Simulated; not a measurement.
# Li3BrO (Pm-3m): relaxing the cell for a phonon run

Aim: bring Li3BrO (Pm-3m) to small forces and stress, as phonons need.

Program: an electronic-structure code. Level of theory: DFT PBEsol, scalar-relativistic, plane waves, PAW; PAW set soft_1. Results are calculated unless marked as measured.

### 1. The starting structure

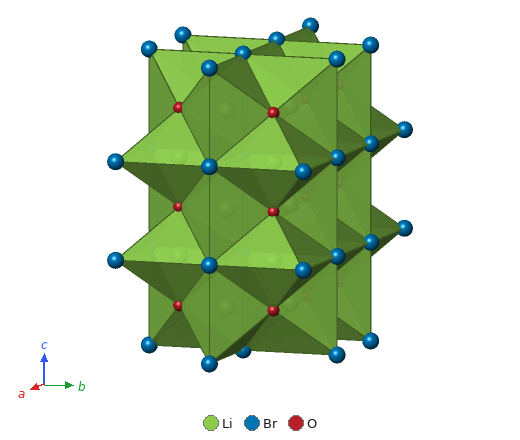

The cell as given, slightly off an axis (lithium green, bromine blue, oxygen red). 2×1×2 cells are drawn. Some periodic images of atoms are drawn too.

As a file:

```cif
data_structure
_symmetry_space_group_name_H-M 'P 1'
_symmetry_Int_Tables_number 1
_cell_length_a 4.0560
_cell_length_b 4.0560
_cell_length_c 4.0560
_cell_angle_alpha 90.000
_cell_angle_beta 90.000
_cell_angle_gamma 90.000
_cell_volume 66.73
loop_
_atom_site_label
_atom_site_type_symbol
_atom_site_fract_x
_atom_site_fract_y
_atom_site_fract_z
_atom_site_occupancy
Li1 Li 0.50000 0.00000 0.00000 1
Li2 Li 0.00000 0.50000 0.00000 1
Li3 Li 0.00000 0.00000 0.50000 1
Br4 Br 0.50000 0.50000 0.50000 1
O5 O 0.00000 0.00000 0.00000 1
```

### 2. A coarse first look

A quick single point on a coarse mesh tells whether the cell has a gap and how far it is from rest, which sets the k mesh and smearing that follow.

The input, input.yaml:

```yaml
crystal:
  lattice:
    - [4.056, 0.0, 0.0]
    - [0.0, 4.056, 0.0]
    - [0.0, 0.0, 4.056]
  atoms:
    - { symbol: Li, position: [0.5, 0.0, 0.0] }
    - { symbol: Li, position: [0.0, 0.5, 0.0] }
    - { symbol: Li, position: [0.0, 0.0, 0.5] }
    - { symbol: Br, position: [0.5, 0.5, 0.5] }
    - { symbol: O, position: [0.0, 0.0, 0.0] }
kpoints:
  mp_grid: { grid: [4, 4, 4] }
hamiltonian:
  xc: pbesol
  pseudopotentials: { kind: paw, paw: { folder: soft_1 }, xc_functional: pbe }
scf:
  occupations: { method: gaussian, width: 0.1 }
output:
  forces: true
  stress: true
  eigenvalues: true
```

Launch:

```sh
$ dft run input.yaml --threads 4 --pin off --max-ram 10240MiB --backend cpu --events-out ev --progress --plain --runs-dir out
```

Numbers of over 12 decimals in the logs are rounded to 6 here.

Output:

```text
Engine: dft, aarch64-unknown-linux-gnu
Pseudopotentials: kind: paw
Pseudopotential: Li, paw, valence charge 3, recommended cutoff 420 eV (normal), soft_1/Li.paw
Pseudopotential: Br, paw, valence charge 7, recommended cutoff 420 eV (normal), soft_1/Br.paw
Pseudopotential: O, paw, valence charge 6, recommended cutoff 420 eV (normal), soft_1/O.paw
Functional definition: PBEsol
  exchange = pbesol_x
[...]
P = ⅓ Tr σ = -3.9155 GPa (-39.155 kbar)
--- Band table (eV; the first three rows and the last of 10) ---
  k-point 0: bands = [... 7 lower, 0.3100, 2.7140, 2.7140, 2.7140, 7.0719, 9.1400, 9.1400, 14.0299]
  k-point 1: bands = [... 7 lower, 0.5836, 2.2928, 2.4557, 2.4557, 7.9813, 8.9328, 10.6383, 11.9175]
  k-point 2: bands = [... 7 lower, 1.0023, 2.0421, 2.0421, 2.0756, 8.7465, 8.8130, 11.1147, 11.1147]
  k-point 9: bands = [... 7 lower, -0.3879, 2.2936, 2.2936, 2.2936, 10.8293, 10.8293, 10.8293, 11.8760]
[key lines of the parts left out:]
SCF converged after 8 iterations
Free energy (F): -3912.311541 eV
Fermi energy:    5.088000 eV
```

Elapsed: 1 s, on 4 threads of Arm Neoverse V1, shared host; peak memory 0.3 GiB; 1.9 s of CPU time.

A gap read on the k-mesh alone can miss the band edges.

This step gave:

| Item | Value |
| --- | --- |
| pressure | -3.915 GPa |
| gap on the k-mesh | 3.972 eV |
| volume per atom | 13.35 Å³ |
| direct gap on mesh | 4.231 eV |

The coarse mesh shows a gap of 3.97 eV and a pressure of -3.9 GPa.

### 3. Bringing the structure to rest

The cell and atoms are relaxed, since residual forces and stress would shift the frequencies.

input.yaml, the sections that differ from step 2:

```yaml
kpoints:
  mp_grid: { grid: [6, 6, 6] }
scf:
  occupations: { method: gaussian, width: 0.02 }
relax:
  adjacent_minimum: "off"
  f_tol: 0.005
  max_steps: 80
  cell: { stress_tol: 0.05 }
# crystal, hamiltonian, output: as in step 2
```

Output:

```text
[...]
Crystal: 5 atoms, lattice volume = 66.726 Å³
Basis set: ecut = 420 eV, 1309 PW (Γ), exchange–correlation on 60×60×60 points (8 copies of the dense FFT grid, shifted against one another)
Bands: 16, of which v1, the nominal top of the filled ones, is band 11 counted from 1 (10 counted from 0)
Symmetry: 48 space group operations
[...]
k-points: 20 of 216
[...]
SCF iter   1: F=—  HF=-3913.308708 eV  |F-HF|=—  |Δ(HF+E_count)|=         —  Δρ=4.89e-2  dr2=3.33e0  ethr=3.10e-3  ⟨swp⟩=6.2  Hψ=1508  notcnv=0
[...]
SCF iter   8: F=-3912.313438 eV  HF=-3912.313438 eV  |F-HF|=9.50e-10  |Δ(HF+E_count)|=   1.28e-7  Δρ=1.89e-6  dr2=1.99e-9  ethr=4.55e-10  ⟨swp⟩=9.9  Hψ=1545  notcnv=0
SCF 1 converged in 8 iterations: F = -3912.313438 eV  dr2 = 1.99e-9
[...]
relax step   1: F+E_penalty+E_count = -3912.31343803 eV  Δ(F+E_penalty+E_count) = +0.000e0 eV  max|allowed force component| = 6.143e-29 eV/Å  Δτ_max = 0.0000 Å  P = -3.934 GPa  Ω = 66.726 Å³  (8 SCF iters, dr2 threshold 1.00e-7 eV, accepted)
Crystal: 5 atoms, lattice volume = 63.092 Å³
Basis set: ecut = 420 eV, 1237 PW (Γ), exchange–correlation on 60×60×60 points (8 copies of the dense FFT grid, shifted against one another)
[...]
iter 1 solved again at ethr=1.27e-4 eV; its pass at ethr=3.10e-3 eV (dr2=2.80e-2 eV) is discarded
[...]
SCF iter   6: F=-3912.380311 eV  HF=-3912.380311 eV  |F-HF|=3.93e-9  |Δ(HF+E_count)|=   6.49e-7  Δρ=4.81e-6  dr2=1.71e-8  ethr=2.27e-9  ⟨swp⟩=5.8  Hψ=1460  notcnv=0
SCF 2 converged in 6 iterations: F = -3912.380311 eV  dr2 = 1.71e-8
relax step   2: F+E_penalty+E_count = -3912.38031054 eV  Δ(F+E_penalty+E_count) = -6.687e-2 eV  max|allowed force component| = 8.428e-30 eV/Å  Δτ_max = 0.0000 Å  P = -1.606 GPa  Ω = 63.092 Å³  energy of the carried Pulay correction = +2.795e-3 eV  (6 SCF iters, dr2 threshold 5.00e-7 eV, accepted)
Crystal: 5 atoms, lattice volume = 60.807 Å³
Basis set: ecut = 420 eV, 1213 PW (Γ), exchange–correlation on 60×60×60 points (8 copies of the dense FFT grid, shifted against one another)
[...]
SCF iter   6: F=-3912.392311 eV  HF=-3912.392311 eV  |F-HF|=3.09e-9  |Δ(HF+E_count)|=   2.63e-7  Δρ=2.74e-6  dr2=4.38e-9  ethr=2.27e-9  ⟨swp⟩=5.0  Hψ=1414  notcnv=0
SCF 3 converged in 6 iterations: F = -3912.392311 eV  dr2 = 4.38e-9
relax step   3: F+E_penalty+E_count = -3912.39231054 eV  Δ(F+E_penalty+E_count) = -1.200e-2 eV  max|allowed force component| = 1.024e-30 eV/Å  Δτ_max = 0.0000 Å  P = +0.238 GPa  Ω = 60.807 Å³  energy of the carried Pulay correction = +4.635e-3 eV  (6 SCF iters, dr2 threshold 5.00e-7 eV, accepted)
[...]
relax step   4: F+E_penalty+E_count = -3912.39227794 eV  Δ(F+E_penalty+E_count) = +3.261e-5 eV  max|allowed force component| = 1.499e-30 eV/Å  Δτ_max = 0.0000 Å  P = -0.011 GPa  Ω = 61.092 Å³  energy of the carried Pulay correction = +4.402e-3 eV  (5 SCF iters, dr2 threshold 1.41e-7 eV, accepted)
[...]
relax step   5: F+E_penalty+E_count = -3912.38947505 eV  Δ(F+E_penalty+E_count) = +2.803e-3 eV  max|allowed force component| = 2.330e-30 eV/Å  Δτ_max = 0.0000 Å  P = -0.095 GPa  Ω = 61.092 Å³  stress off target by 9.54e-2 GPa  SCF on the basis re-selected at this cell (its energy is not comparable with the rows above)  (7 SCF iters)
[...]
relax step   6: F+E_penalty+E_count = -3912.38959813 eV  Δ(F+E_penalty+E_count) = -1.231e-4 eV  max|allowed force component| = 1.394e-29 eV/Å  Δτ_max = 0.0000 Å  P = +0.000 GPa  Ω = 60.982 Å³  energy of the carried Pulay correction = +9.045e-5 eV  (5 SCF iters, dr2 threshold 2.27e-8 eV, accepted)
[...]
SCF iter   5: F=-3912.389571 eV  HF=-3912.389571 eV  |F-HF|=6.37e-12  |Δ(HF+E_count)|=  7.37e-11  Δρ=1.71e-7  dr2=1.15e-11  ethr=1.00e-12  ⟨swp⟩=3.0  Hψ=1162  notcnv=0
SCF 7 converged in 5 iterations: F = -3912.389571 eV  dr2 = 1.15e-11
relax step   7: F+E_penalty+E_count = -3912.38957059 eV  Δ(F+E_penalty+E_count) = +2.754e-5 eV  max|allowed force component| = 6.074e-30 eV/Å  Δτ_max = 0.0000 Å  P = -0.001 GPa  Ω = 60.982 Å³  stress off target by 1.34e-3 GPa  SCF on the basis re-selected at this cell (its energy is not comparable with the rows above)  (5 SCF iters)
[...]
SCF converged after 5 iterations
Free energy (F): -3912.389571 eV
[...]
Internal energy: -3912.389571 eV  (E = F + TS)
E sigma→0 (E₀):  -3912.389571 eV
Fermi energy:    6.001700 eV
[...]
--- Stress (GPa, compression-positive) ---
       -0.001336       0.000000      -0.000000
        0.000000      -0.001336      -0.000000
       -0.000000      -0.000000      -0.001336
  P = ⅓ Tr σ = -0.0013 GPa (-0.013 kbar)
--- Band table (eV; the first three rows and the last of 20) ---
  k-point 0: bands = [... 7 lower, 0.8213, 3.4262, 3.4262, 3.4262, 8.3767, 9.9303, 9.9303, 15.4563, ... 1 higher]
  k-point 1: bands = [... 7 lower, 0.9682, 3.1468, 3.2851, 3.2851, 8.8481, 9.7981, 10.7478, 13.5959, ... 1 higher]
  k-point 2: bands = [... 7 lower, 1.3553, 2.8192, 2.8993, 2.8993, 9.5586, 9.5816, 12.4443, 12.4443, ... 1 higher]
  k-point 19: bands = [... 7 lower, 0.0652, 2.9080, 2.9080, 2.9080, 11.8942, 11.8942, 11.8942, 13.2374, ... 1 higher]
--- Relaxed structure (5 steps of the walk, 5 accepted, 2 SCFs on fresh bases) ---
  F+E_penalty+E_count = -3912.38957059 eV   max|allowed force component| = 6.074e-30 eV/Å   (the final SCF, on the basis selected at the relaxed cell)
  cell:  # Å, volume = 60.9819 Å³
    - [3.936108, 0, 0]
    - [0, 3.936108, 0.0]
    - [0, 0.0, 3.936108]
  atoms:
    - { symbol: Li, position: [0.500000, 0, 0] }
    - { symbol: Li, position: [0, 0.500000, 0] }
    - { symbol: Li, position: [0, 0, 0.500000] }
    - { symbol: Br, position: [0.500000, 0.500000, 0.500000] }
    - { symbol: O, position: [0, 0, 0] }
```

It took 3.7 s on 4 threads; peak memory 0.34 GiB; 12 s of CPU time.

Step by step:

```tsv
step	energy less that of the first step (eV)	largest force component (eV/Å)	pressure (GPa)	volume (Å³)
1	0.0000	0.0000	-3.93	66.73
2	-0.0669	0.0000	-1.61	63.09
3	-0.0789	0.0000	0.24	60.81
4	-0.0788	0.0000	-0.01	61.09
5*	-0.0760	0.0000	-0.10	61.09
6	-0.0762	0.0000	0.00	60.98
7*	-0.0761	0.0000	0.00	60.98
```

Relaxation steps marked * repeat the geometry before them on a plane-wave basis chosen anew for their cell, so energy and pressure can jump there.

Forces are held to the 48 operations that the run works with; a distortion that breaks them can't arise in this run.

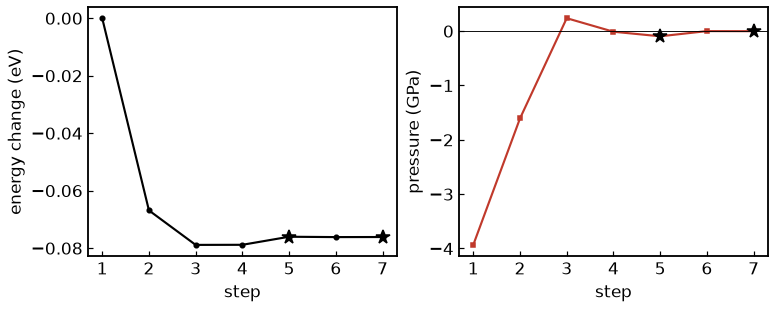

Energy and pressure along the relaxation. Stars mark steps on a basis chosen anew.

```tsv
conventional cell, symmetrised	before	after	change
a (Å)	4.056	3.936	-3.0 %
b (Å)	4.056	3.936	-3.0 %
c (Å)	4.056	3.936	-3.0 %
volume (Å³/atom)	13.35	12.20	-8.6 %
```

The relaxed structure:

```xyz
5
Lattice="3.9361 0.0000 0.0000 0.0000 3.9361 0.0000 0.0000 0.0000 3.9361" Properties=species:S:1:pos:R:3 pbc="T T T"
Li    1.9681    0.0000    0.0000
Li    0.0000    1.9681    0.0000
Li    0.0000    0.0000    1.9681
Br    1.9681    1.9681    1.9681
O     0.0000    0.0000    0.0000
```

Numbers from this step:

```
pressure           : -0.001336 GPa
gap on the k-mesh  : 4.317 eV
volume per atom    : 12.20 Å³
direct gap on mesh : 4.317 eV
```

In this step the volume went from 13.35 to 12.20 Å³/atom.

### 4. Bringing the structure to rest

The relaxation is repeated from its end on the same settings, as a check that it has come to rest.

input.yaml: that of step 3 with these lines changed.

```diff
@@ -2,5 +2,5 @@
   lattice:
-    - [4.056, 0.0, 0.0]
-    - [0.0, 4.056, 0.0]
-    - [0.0, 0.0, 4.056]
+    - [3.9361081291, 0.0, 0.0]
+    - [0.0, 3.9361081291, 0.0]
+    - [0.0, 0.0, 3.9361081291]
   atoms:
@@ -22,2 +22,6 @@
   eigenvalues: true
+  write_density: true
+  write_potential: true
+  elf: true
+  volumetric_format: npy
 relax:
```

Output:

```text
[...]
Crystal: 5 atoms, lattice volume = 60.982 Å³
Basis set: ecut = 420 eV, 1213 PW (Γ), exchange–correlation on 54×54×54 points (8 copies of the dense FFT grid, shifted against one another)
Bands: 16, of which v1, the nominal top of the filled ones, is band 11 counted from 1 (10 counted from 0)
[... 1 set-up line as in the run before ...]
[...]
k-points: 20 of 216
[...]
--- Relaxed structure (1 steps of the walk, 1 accepted, 1 SCFs on fresh bases) ---
[...]
cell:  # Å, volume = 60.9819 Å³
    - [3.9361081291, 0.0, 0.0]
    - [0.0, 3.9361081291, 0.0]
    - [0.0, 0.0, 3.9361081291]
  atoms:
    - { symbol: Li, position: [0.500000, 0.0, 0.0] }
    - { symbol: Li, position: [0.0, 0.500000, 0.0] }
    - { symbol: Li, position: [0.0, 0.0, 0.500000] }
    - { symbol: Br, position: [0.500000, 0.500000, 0.500000] }
    - { symbol: O, position: [0.0, 0.0, 0.0] }
[key lines of the parts left out:]
SCF converged after 5 iterations
Free energy (F): -3912.389571 eV
Fermi energy:    6.001700 eV
P = ⅓ Tr σ = -0.0013 GPa (-0.013 kbar)
```

It took 1.3 s on 4 threads; peak memory 0.33 GiB; 4.3 s of CPU time.

Little changed from the start: no atom moved by 0.005 Å and no cell edge by 0.1 %.

Numbers from this step:

| Item | Value |
| --- | --- |
| pressure | -0.001333 GPa |

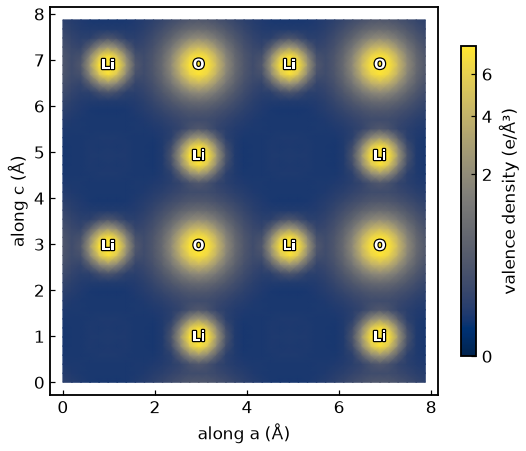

Valence density in the ac plane at fractional y = 0.000, with atoms of Li and O within 0.2 Å of it. It is the smooth field of the valence electrons, not physical close to the nuclei. The map starts off the cell's origin, so that atoms lie inside it. The colour scale is stretched toward low values.

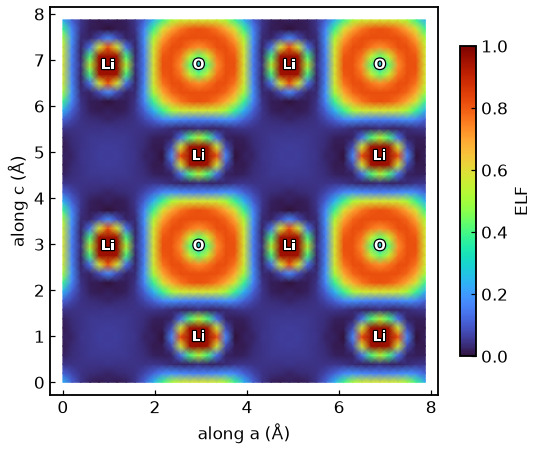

ELF in the ac plane at fractional y = 0.000, with atoms of Li and O within 0.2 Å of it. It is the smooth field of the valence electrons, not physical close to the nuclei. The map starts off the cell's origin, so that atoms lie inside it.

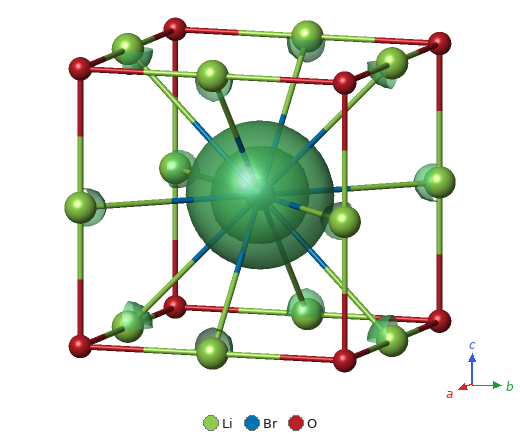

Surface of ELF = 0.85.

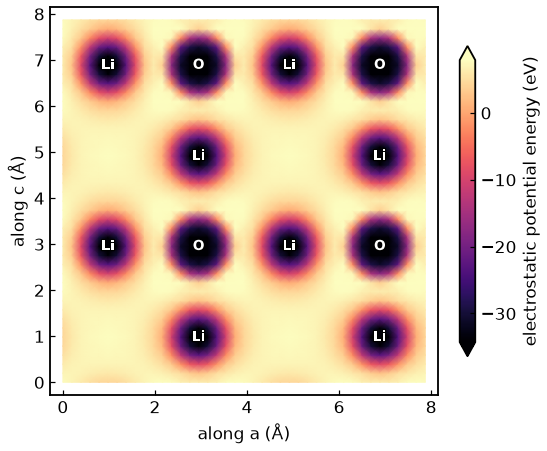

Electrostatic potential energy in the ac plane at fractional y = 0.000, with atoms of Li and O within 0.2 Å of it. With pseudopotentials it is smooth inside the atoms' cores, unlike the true potential. The map starts off the cell's origin, so that atoms lie inside it.

In this step the volume went from 12.20 to 12.20 Å³/atom.

### 5. Tight relaxation

Phonons need a cell at rest on their own settings, so the relaxation is repeated with tight tolerances on forces and stress, using the mesh and the filling of the phonon run that follows.

input.yaml, the sections that differ from step 4:

```yaml
kpoints:
  mp_grid: { grid: [8, 8, 8] }
scf:
  occupations: { method: fixed }
output:
  forces: true
  stress: true
  eigenvalues: true
relax:
  adjacent_minimum: "off"
  f_tol: 0.001
  max_steps: 60
  cell: { stress_tol: 0.01 }
# crystal, hamiltonian: as in step 4
```

Output:

```text
[...]
Crystal: 5 atoms, lattice volume = 60.982 Å³
Basis set: ecut = 420 eV, 1213 PW (Γ), exchange–correlation on 54×54×54 points (8 copies of the dense FFT grid, shifted against one another)
Bands: 16, of which v1, the nominal top of the filled ones, is band 11 counted from 1 (10 counted from 0)
[... 1 set-up line as in the run before ...]
[...]
k-points: 35 of 512
[...]
--- Relaxed structure (1 steps of the walk, 1 accepted, 1 SCFs on fresh bases) ---
[...]
cell:  # Å, volume = 60.9819 Å³
    - [3.9361081291, 0.0, 0.0]
    - [0.0, 3.9361081291, 0.0]
    - [0.0, 0.0, 3.9361081291]
  atoms:
    - { symbol: Li, position: [0.500000, 0.0, 0.0] }
    - { symbol: Li, position: [0.0, 0.500000, 0.0] }
    - { symbol: Li, position: [0.0, 0.0, 0.500000] }
    - { symbol: Br, position: [0.500000, 0.500000, 0.500000] }
    - { symbol: O, position: [0.0, 0.0, 0.0] }
[key lines of the parts left out:]
SCF converged after 7 iterations
Free energy (F): -3912.389531 eV
Fermi energy:    3.843385 eV
P = ⅓ Tr σ = -0.0023 GPa (-0.023 kbar)
```

It took 1.9 s on 4 threads; peak memory 0.35 GiB; 6.5 s of CPU time.

Little changed from the start: no atom moved by 0.005 Å and no cell edge by 0.1 %.

This step gave:

```
pressure : -0.002279 GPa
```

The forces vanish by symmetry and the pressure is -0.002 GPa, within the tolerances set. The cell now holds 12.20 Å³/atom.

### 6. Results

| Item | Value |
| --- | --- |
| space group after relaxation (within 0.01 Å) | Pm-3m |
| lattice constant a | 3.936 Å |
| lattice constant b | 3.936 Å |
| lattice constant c | 3.936 Å |
| volume per atom | 12.2 Å³ |
| gap on the k-mesh | 4.32 eV |

**Reading.** The forces vanish by symmetry and the pressure is -0.002 GPa, within the tolerances set. The cell now holds 12.20 Å³/atom. The relaxation keeps the symmetry of its start, so it says nothing on stability against lower symmetry. The PAW files were made for PBE and serve the other functionals too.

[Logs are printed without paths, hosts, clocks, repeated set-up lines and the standing remarks that a program may print on its own settings, such as how far it seeks lower states.]

[Hosts, paths, dates, database ids (printed as entryN), source tags and the programs' standing remarks are cut or masked in the printed files.]
